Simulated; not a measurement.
# Mg interstitial in LiF: how the atoms around it move

A Mg interstitial in LiF, a crystal with space group Fm3̄m: charge state +2, in a supercell of 55 atoms. The atoms were relaxed with PBEsol.

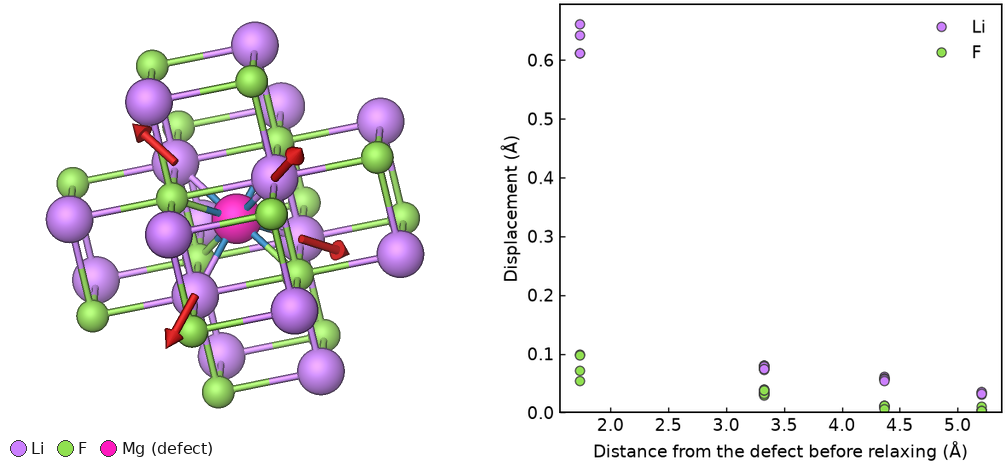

Left: the surroundings of the defect before relaxing, with arrows 2 times as long as the displacements. Right: how far each other atom moves.

The nearest neighbours of the Mg atom are four F and four Li. Their distance from it grows from 1.73 to 2.09 Å on average. They don't all do so alike: afterwards they lie between 1.81 and 2.37 Å away. The largest displacement of another atom is 0.66 Å; beyond 4.2 Å, half the shortest distance between a defect and its periodic image, no atom moves by more than 0.07 Å.

The run (relaxation of atoms, PBEsol, Li27MgF27, 55 atoms, charge +2, k-mesh 1×1×1, cutoff 420 eV) took 18 s on 4 threads of Arm Neoverse V2, shared host.
